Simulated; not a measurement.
**Geometry relaxation, with input and output: C2H5B3**

The run: geometry relaxation of C2H5B3 (closo-1,2-C2B3). Method and program: RKS B3LYP-D4/def2-SVP.

The geometry: GFN2-xTB start. Figures and captions count atoms from 1; the log counts them from 0 in places.

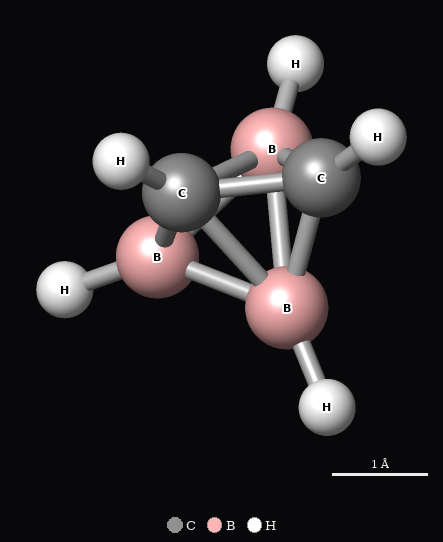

*The structure as given in the input (ball-and-stick view, seen at a tilt).*

Bond lengths as drawn: B–B 1.65 to 1.86 Å, B–C 1.53 to 1.74 Å, B–H 1.16 Å, C–C 1.48 Å and C–H 1.07 to 1.08 Å.

### Results in brief

- outcome: converged
- total energy: −4180.1576 eV
- mean-field energy: −4179.8422 eV
- dispersion energy: −0.3154 eV
- SCF solution under orbital rotations: stable
- HOMO: −7.49 eV
- LUMO: −0.65 eV
- largest force (length of the vector) at the end: 0.004 eV/Å
- dipole moment: 1.97 D
- hardware: 4 threads of Arm Neoverse V2, 23 GiB of memory available, shared host
- wall time: 11 s (CPU time 37 s)
- peak memory: 0.19 GiB

### Input file
```yaml
crystal:
  periodic: [false, false, false]
  atoms:
    - {symbol: C, position_ang: [0.092140, 0.549580, 0.690870]}
    - {symbol: B, position_ang: [0.671590, -0.851470, -0.161700]}
    - {symbol: C, position_ang: [0.675450, 0.608200, -0.666960]}
    - {symbol: B, position_ang: [-0.754160, -0.725380, 0.667970]}
    - {symbol: B, position_ang: [-0.791600, 0.131810, -0.747690]}
    - {symbol: H, position_ang: [0.297190, 1.299530, 1.436300]}
    - {symbol: H, position_ang: [1.535620, -1.625940, -0.172820]}
    - {symbol: H, position_ang: [1.336290, 1.346510, -1.075600]}
    - {symbol: H, position_ang: [-1.420450, -1.238020, 1.472990]}
    - {symbol: H, position_ang: [-1.642070, 0.505180, -1.443340]}
basis:
  gaussian: {orbitals: def2-SVP}
hamiltonian: {xc: {name: B3LYP}, dispersion: d4}
scf: {omitted_lower_state_checks: [starts]}
output: {orbitals: {seedname: orbitals}}
relax: {f_tol: 0.02, max_steps: 100}
```

Run as:
```bash
dft run in.yaml --threads 4 --pin off --events-out ev --progress --plain --max-ram 3916MiB
```

### What the program printed
```
Functional definition: B3LYP
  name "B3LYP"
  cite "Stephens, Devlin, Chabalowski & Frisch, J. Phys. Chem. 98, 11623 (1994) doi:10.1021/j100096a001"
  cite "Becke, Phys. Rev. A 38, 3098 (1988) doi:10.1103/PhysRevA.38.3098"
  cite "Lee, Yang & Parr, Phys. Rev. B 37, 785 (1988) doi:10.1103/PhysRevB.37.785"
  cite "Vosko, Wilk & Nusair, Can. J. Phys. 58, 1200 (1980) doi:10.1139/p80-159"
  parameter a0 = 0.2
  parameter ax = 0.72
  parameter ac = 0.81
  exchange = (1 - a0 - ax)*slater_x + ax*b88_x + a0*exact_x
  correlation = (1 - ac)*vwn_rpa_c + ac*lyp_c
these checks for a lower state are left out or cut short: starts
1096 factors; integrals over basis functions are off by at most 2.4e-4 eV
mean field evaluation 1: about -4173.3668 eV, gradient 4.7e1 eV
mean field evaluation 2: about -4170.0256 eV, gradient 6.0e1 eV
mean field evaluation 4: about -4179.6616 eV, gradient 4.6e0 eV
mean field evaluation 8: about -4179.7238 eV, gradient 5.1e-2 eV
mean field -4179.72376784 eV, -153.6020153496 hartree, gradient 3.8e-5 eV, S^2 0.000000; 0 other end points of the search recorded, 0 dependent functions left out
the calculation of the forces begins
reference -4179.72401147 eV, -153.6020243029 hartree; 16, 16 occupied and 79, 79 virtual orbitals, 1096 factors
relax step   1: F+E_penalty+E_count = -4180.04063331 eV  Δ(F+E_penalty+E_count) = +0.000e0 eV  max|allowed force component| = 1.007e0 eV/Å  Δτ_max = 0.0000 Å  (23 SCF iters, accepted)
these checks for a lower state are left out or cut short: starts, cluster_reference, orbital_swaps, neighbouring_geometries, increment
1096 factors; integrals over basis functions are off by at most 2.4e-4 eV
mean field evaluation 16: about -4179.8111 eV, gradient 1.5e-2 eV
mean field -4179.81507439 eV, -153.6053708034 hartree, gradient 4.0e-5 eV, S^2 0.000000; 0 other end points of the search recorded, 0 dependent functions left out
the calculation of the forces begins
reference -4179.81532035 eV, -153.6053798425 hartree; 16, 16 occupied and 79, 79 virtual orbitals, 1096 factors
relax step   2: F+E_penalty+E_count = -4180.13089333 eV  Δ(F+E_penalty+E_count) = -9.026e-2 eV  max|allowed force component| = 4.217e-1 eV/Å  Δτ_max = 0.0411 Å  (26 SCF iters, accepted)
these checks for a lower state are left out or cut short: starts, cluster_reference, orbital_swaps, neighbouring_geometries, increment
1096 factors; integrals over basis functions are off by at most 2.4e-4 eV
mean field -4179.83477522 eV, -153.6060947956 hartree, gradient 4.6e-5 eV, S^2 0.000000; 0 other end points of the search recorded, 0 dependent functions left out
the calculation of the forces begins
reference -4179.83502188 eV, -153.6061038603 hartree; 16, 16 occupied and 79, 79 virtual orbitals, 1096 factors
relax step   3: F+E_penalty+E_count = -4180.15008814 eV  Δ(F+E_penalty+E_count) = -1.919e-2 eV  max|allowed force component| = 2.162e-1 eV/Å  Δτ_max = 0.0264 Å  (25 SCF iters, accepted)
these checks for a lower state are left out or cut short: starts, cluster_reference, orbital_swaps, neighbouring_geometries, increment
1096 factors; integrals over basis functions are off by at most 2.4e-4 eV
mean field -4179.83489751 eV, -153.6060992898 hartree, gradient 4.8e-5 eV, S^2 0.000000; 0 other end points of the search recorded, 0 dependent functions left out
the calculation of the forces begins
reference -4179.83514391 eV, -153.6061083446 hartree; 16, 16 occupied and 79, 79 virtual orbitals, 1096 factors
relax step   4: F+E_penalty+E_count = -4180.15032370 eV  Δ(F+E_penalty+E_count) = -2.356e-4 eV  max|allowed force component| = 2.746e-1 eV/Å  Δτ_max = 0.0164 Å  (25 SCF iters, accepted)
these checks for a lower state are left out or cut short: starts, cluster_reference, orbital_swaps, neighbouring_geometries, increment
1096 factors; integrals over basis functions are off by at most 2.3e-4 eV
mean field evaluation 32: about -4179.8402 eV, gradient 3.1e-2 eV
mean field -4179.84016244 eV, -153.6062927724 hartree, gradient 4.1e-5 eV, S^2 0.000000; 0 other end points of the search recorded, 0 dependent functions left out
the calculation of the forces begins
reference -4179.84040866 eV, -153.6063018206 hartree; 16, 16 occupied and 79, 79 virtual orbitals, 1096 factors
relax step   5: F+E_penalty+E_count = -4180.15560177 eV  Δ(F+E_penalty+E_count) = -5.278e-3 eV  max|allowed force component| = 1.227e-1 eV/Å  Δτ_max = 0.0088 Å  (26 SCF iters, accepted)
these checks for a lower state are left out or cut short: starts, cluster_reference, orbital_swaps, neighbouring_geometries, increment
1096 factors; integrals over basis functions are off by at most 2.3e-4 eV
mean field -4179.84155072 eV, -153.6063437907 hartree, gradient 4.0e-5 eV, S^2 0.000000; 0 other end points of the search recorded, 0 dependent functions left out
the calculation of the forces begins
reference -4179.84179683 eV, -153.6063528350 hartree; 16, 16 occupied and 79, 79 virtual orbitals, 1096 factors
relax step   6: F+E_penalty+E_count = -4180.15691439 eV  Δ(F+E_penalty+E_count) = -1.313e-3 eV  max|allowed force component| = 5.098e-2 eV/Å  Δτ_max = 0.0092 Å  (26 SCF iters, accepted)
these checks for a lower state are left out or cut short: starts, cluster_reference, orbital_swaps, neighbouring_geometries, increment
1096 factors; integrals over basis functions are off by at most 2.3e-4 eV
mean field -4179.84188194 eV, -153.6063559626 hartree, gradient 4.1e-5 eV, S^2 0.000000; 0 other end points of the search recorded, 0 dependent functions left out
the calculation of the forces begins
reference -4179.84212783 eV, -153.6063649990 hartree; 16, 16 occupied and 79, 79 virtual orbitals, 1096 factors
relax step   7: F+E_penalty+E_count = -4180.15727017 eV  Δ(F+E_penalty+E_count) = -3.558e-4 eV  max|allowed force component| = 2.841e-2 eV/Å  Δτ_max = 0.0115 Å  (25 SCF iters, accepted)
these checks for a lower state are left out or cut short: starts, cluster_reference, orbital_swaps, neighbouring_geometries, increment
1096 factors; integrals over basis functions are off by at most 2.3e-4 eV
mean field -4179.84187717 eV, -153.6063557874 hartree, gradient 1.7e-5 eV, S^2 0.000000; 0 other end points of the search recorded, 0 dependent functions left out
the calculation of the forces begins
reference -4179.84212306 eV, -153.6063648239 hartree; 16, 16 occupied and 79, 79 virtual orbitals, 1096 factors
relax step   8: F+E_penalty+E_count = -4180.15728370 eV  Δ(F+E_penalty+E_count) = -1.354e-5 eV  max|allowed force component| = 4.543e-2 eV/Å  Δτ_max = 0.0039 Å  (23 SCF iters, accepted)
these checks for a lower state are left out or cut short: starts, cluster_reference, orbital_swaps, neighbouring_geometries, increment
1096 factors; integrals over basis functions are off by at most 2.3e-4 eV
mean field -4179.84196372 eV, -153.6063589681 hartree, gradient 5.9e-5 eV, S^2 0.000000; 0 other end points of the search recorded, 0 dependent functions left out
the calculation of the forces begins
reference -4179.84220964 eV, -153.6063680055 hartree; 16, 16 occupied and 79, 79 virtual orbitals, 1096 factors
relax step   9: F+E_penalty+E_count = -4180.15735757 eV  Δ(F+E_penalty+E_count) = -7.387e-5 eV  max|allowed force component| = 3.414e-3 eV/Å  Δτ_max = 0.0034 Å  (20 SCF iters, accepted)
```

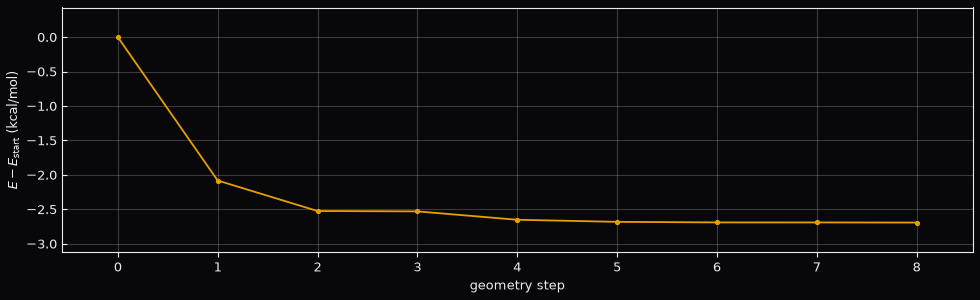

*Progress of the relaxation, step by step (the first geometry is step 0 here and step 1 in the log).*

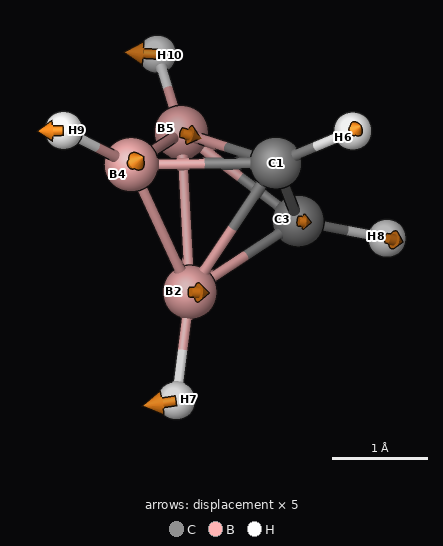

*The starting structure with the displacements as orange arrows, magnified 5 times (ball-and-stick view, seen at a tilt). The two geometries are laid on each other by the best rigid fit.*

Over 8 geometry steps the energy falls by 2.69 kcal/mol. The largest force component goes from 1 to 0.0034 eV/Å. The largest move after the best rigid fit is that of H7, 0.075 Å. Largest moves by element: H 0.075 Å, B 0.049 Å, C 0.032 Å. Among the contacts that change: B2–B4 1.654 → 1.702 Å, B4–B5 1.655 → 1.702 Å, B2–H7 1.160 → 1.194 Å, C1–C3 1.479 → 1.506 Å. Among the angles that change: B4–B5–H10 134.1° → 128.6°, C3–B5–H10 128.9° → 134.4°, C1–B4–H9 132.3° → 137.7°. (Atoms are counted from 1 in the order of the input.)

```
these checks for a lower state are left out or cut short: starts
1096 factors; integrals over basis functions are off by at most 2.3e-4 eV
mean field -4179.84196372 eV, -153.6063589681 hartree, gradient 5.9e-5 eV, S^2 0.000000; 0 other end points of the search recorded, 0 dependent functions left out
the calculation of the forces begins
reference -4179.84220964 eV, -153.6063680055 hartree; 16, 16 occupied and 79, 79 virtual orbitals, 1096 factors
Total energy: -4180.15760349 eV, -153.6179585158 hartree
Atom 0 at     0.092404     0.557295     0.703967 Å, force    -0.001288    -0.002425    -0.001120 eV/Å
Atom 1 at     0.696688    -0.813846    -0.179538 Å, force     0.000900     0.001332     0.000498 eV/Å
Atom 2 at     0.694548     0.632418    -0.674680 Å, force     0.001768     0.002793     0.000747 eV/Å
Atom 3 at    -0.751844    -0.698434     0.707095 Å, force    -0.001571    -0.000248     0.003414 eV/Å
Atom 4 at    -0.757444     0.162362    -0.761500 Å, force     0.000506     0.001390     0.000471 eV/Å
Atom 5 at     0.299381     1.317729     1.462381 Å, force    -0.000045    -0.001098    -0.001728 eV/Å
Atom 6 at     1.503508    -1.693922    -0.176415 Å, force     0.000403    -0.000632    -0.000414 eV/Å
Atom 7 at     1.362296     1.375203    -1.097099 Å, force    -0.000506    -0.001123    -0.000722 eV/Å
Atom 8 at    -1.452019    -1.287003     1.469237 Å, force     0.000220     0.000028    -0.000401 eV/Å
Atom 9 at    -1.687518     0.448198    -1.453428 Å, force    -0.000387    -0.000017    -0.000744 eV/Å
Dipole moment:     0.214292     0.346768     0.046208 e Å
Checks for a lower state left out: starts
```

### Trajectory as extended XYZ (Å, eV, eV/Å), 9 frames, from step=1 to step=9
```
10
Properties=species:S:1:pos:R:3:forces:R:3 step=1 energy=-4180.04063
C     0.0921    0.5496    0.6909   -0.0875  -0.5886  -0.7569
B     0.6716   -0.8515   -0.1617   -0.1165   0.9552  -0.3610
C     0.6754    0.6082   -0.6670   -0.2477  -0.2010   0.2539
B    -0.7542   -0.7254    0.6680   -0.2215   0.1216   0.7433
B    -0.7916    0.1318   -0.7477    1.0073   0.1960   0.0926
H     0.2972    1.2995    1.4363    0.0257   0.3311   0.4920
H     1.5356   -1.6259   -0.1728    0.5443  -0.7535  -0.0294
H     1.3363    1.3465   -1.0756    0.3013   0.2692  -0.3044
H    -1.4204   -1.2380    1.4730   -0.4650  -0.4429   0.4141
H    -1.6421    0.5052   -1.4433   -0.7406   0.1129  -0.5443
10
Properties=species:S:1:pos:R:3:forces:R:3 step=2 energy=-4180.13089
C     0.0959    0.5567    0.6942   -0.0990  -0.2209  -0.1225
B     0.6773   -0.8364   -0.1647    0.1479   0.3704  -0.2541
C     0.6846    0.6244   -0.6632   -0.1316  -0.1698   0.0378
B    -0.7570   -0.7154    0.6917   -0.1091   0.0918   0.4217
B    -0.7788    0.1419   -0.7478    0.3997   0.1968  -0.1497
H     0.2951    1.3081    1.4568   -0.0124   0.0741   0.1557
H     1.5302   -1.6593   -0.1962    0.0846  -0.2272   0.0284
H     1.3513    1.3614   -1.0902    0.0575   0.0355  -0.0859
H    -1.4423   -1.2596    1.4899   -0.1151  -0.1324   0.0643
H    -1.6564    0.4782   -1.4705   -0.2225  -0.0182  -0.0957
10
Properties=species:S:1:pos:R:3:forces:R:3 step=3 energy=-4180.15009
C     0.0987    0.5625    0.6971   -0.1415  -0.0804   0.2162
B     0.6862   -0.8231   -0.1709    0.1209   0.0593  -0.1181
C     0.6914    0.6347   -0.6635   -0.0415  -0.1283  -0.1052
B    -0.7558   -0.7047    0.7068    0.0271   0.0887   0.0783
B    -0.7667    0.1527   -0.7526    0.0765   0.0850  -0.1326
H     0.2907    1.3108    1.4725    0.0030  -0.0138  -0.0304
H     1.5180   -1.6823   -0.2003   -0.0606   0.0164   0.0436
H     1.3599    1.3676   -1.1026   -0.0146  -0.0115   0.0165
H    -1.4523   -1.2750    1.4889    0.0240   0.0125  -0.0380
H    -1.6701    0.4568   -1.4754    0.0066  -0.0278   0.0697
10
Properties=species:S:1:pos:R:3:forces:R:3 step=4 energy=-4180.15032
C     0.0950    0.5576    0.6973    0.0188   0.0732   0.0823
B     0.6874   -0.8164   -0.1702    0.1908   0.0501  -0.1914
C     0.6974    0.6349   -0.6777   -0.2746  -0.2572   0.2573
B    -0.7551   -0.7046    0.7047    0.0074   0.0624   0.0875
B    -0.7618    0.1571   -0.7504    0.0877   0.1131  -0.2311
H     0.2854    1.3049    1.4741    0.0240  -0.0001  -0.0577
H     1.5114   -1.6799   -0.1854   -0.0186  -0.0353   0.0307
H     1.3656    1.3689   -1.1139   -0.0061   0.0075   0.0247
H    -1.4518   -1.2804    1.4810    0.0113   0.0063  -0.0225
H    -1.6736    0.4579   -1.4595   -0.0408  -0.0200   0.0202
10
Properties=species:S:1:pos:R:3:forces:R:3 step=5 energy=-4180.15560
C     0.0947    0.5585    0.7001   -0.0225   0.0405   0.1227
B     0.6922   -0.8148   -0.1774    0.1035  -0.0739  -0.0320
C     0.6937    0.6321   -0.6733    0.0323   0.0358  -0.0170
B    -0.7516   -0.6981    0.7068   -0.0555  -0.0545   0.0485
B    -0.7582    0.1591   -0.7580   -0.0720   0.0414  -0.1006
H     0.2873    1.3073    1.4748    0.0314   0.0084  -0.0631
H     1.5097   -1.6870   -0.1840   -0.0368   0.0111   0.0135
H     1.3620    1.3682   -1.1070   -0.0078   0.0015   0.0201
H    -1.4502   -1.2790    1.4781    0.0161   0.0104  -0.0242
H    -1.6797    0.4537   -1.4601    0.0113  -0.0207   0.0320
10
Properties=species:S:1:pos:R:3:forces:R:3 step=6 energy=-4180.15691
C     0.0946    0.5593    0.7018   -0.0510  -0.0481   0.0445
B     0.6956   -0.8150   -0.1801    0.0059   0.0040   0.0129
C     0.6946    0.6335   -0.6732    0.0082  -0.0058  -0.0275
B    -0.7517   -0.6980    0.7074    0.0202   0.0150  -0.0250
B    -0.7579    0.1608   -0.7618   -0.0050   0.0106   0.0095
H     0.2929    1.3124    1.4697    0.0221   0.0183  -0.0243
H     1.5058   -1.6926   -0.1795   -0.0095   0.0058   0.0001
H     1.3625    1.3727   -1.1014    0.0006   0.0052   0.0063
H    -1.4510   -1.2826    1.4735    0.0013   0.0000  -0.0030
H    -1.6857    0.4495   -1.4564    0.0073  -0.0050   0.0066
10
Properties=species:S:1:pos:R:3:forces:R:3 step=7 energy=-4180.15727
C     0.0925    0.5570    0.7032   -0.0145  -0.0103   0.0203
B     0.6979   -0.8135   -0.1783   -0.0194  -0.0154  -0.0147
C     0.6943    0.6314   -0.6756    0.0141   0.0239   0.0038
B    -0.7521   -0.6993    0.7066    0.0166   0.0229  -0.0058
B    -0.7581    0.1640   -0.7610   -0.0006  -0.0284  -0.0074
H     0.2993    1.3175    1.4616    0.0020   0.0012  -0.0021
H     1.5049   -1.6939   -0.1752   -0.0039   0.0057   0.0012
H     1.3619    1.3745   -1.0971    0.0042   0.0033  -0.0055
H    -1.4521   -1.2875    1.4688   -0.0036  -0.0023   0.0052
H    -1.6885    0.4498   -1.4530    0.0052  -0.0005   0.0049
10
Properties=species:S:1:pos:R:3:forces:R:3 step=8 energy=-4180.15728
C     0.0920    0.5563    0.7034    0.0181   0.0454   0.0298
B     0.6964   -0.8140   -0.1803    0.0016   0.0083   0.0004
C     0.6948    0.6329   -0.6744   -0.0042  -0.0126  -0.0093
B    -0.7518   -0.6980    0.7077   -0.0162  -0.0264  -0.0021
B    -0.7571    0.1618   -0.7620    0.0060   0.0052   0.0020
H     0.3000    1.3178    1.4611   -0.0059  -0.0122  -0.0063
H     1.5022   -1.6945   -0.1778    0.0072  -0.0052   0.0017
H     1.3626    1.3773   -1.0945   -0.0049  -0.0093  -0.0034
H    -1.4520   -1.2860    1.4708    0.0051   0.0022  -0.0091
H    -1.6870    0.4464   -1.4541   -0.0069   0.0046  -0.0039
10
Properties=species:S:1:pos:R:3:forces:R:3 step=9 energy=-4180.15736
C     0.0924    0.5573    0.7040   -0.0013  -0.0024  -0.0011
B     0.6967   -0.8138   -0.1795    0.0009   0.0013   0.0005
C     0.6945    0.6324   -0.6747    0.0018   0.0028   0.0007
B    -0.7518   -0.6984    0.7071   -0.0016  -0.0002   0.0034
B    -0.7574    0.1624   -0.7615    0.0005   0.0014   0.0005
H     0.2994    1.3177    1.4624    0.0000  -0.0011  -0.0017
H     1.5035   -1.6939   -0.1764    0.0004  -0.0006  -0.0004
H     1.3623    1.3752   -1.0971   -0.0005  -0.0011  -0.0007
H    -1.4520   -1.2870    1.4692    0.0002   0.0000  -0.0004
H    -1.6875    0.4482   -1.4534   -0.0004   0.0000  -0.0007
```

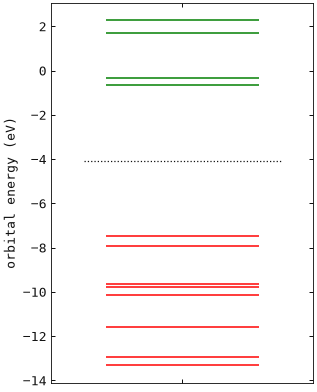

*Orbital energies near the frontier; the dotted line parts filled from empty levels, and levels within 0.02 eV of each other stand side by side.*

Highest filled −7.49 eV, lowest empty −0.65 eV, 6.84 eV apart.

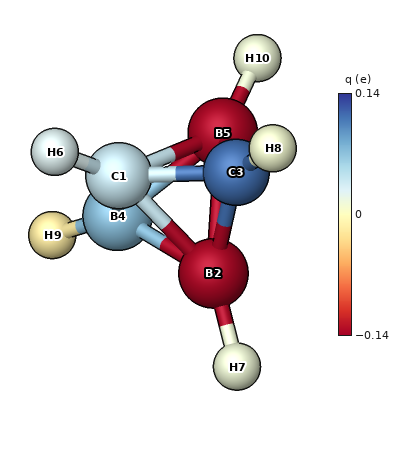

*Mulliken charges, as the colour of each atom (ball-and-stick view, seen at a tilt; atoms are numbered from 1 in the order of the input; Mulliken charges depend strongly on the basis).*

By element: C +0.04 to +0.11, B −0.13 to +0.07 and H −0.02 to +0.03 e.
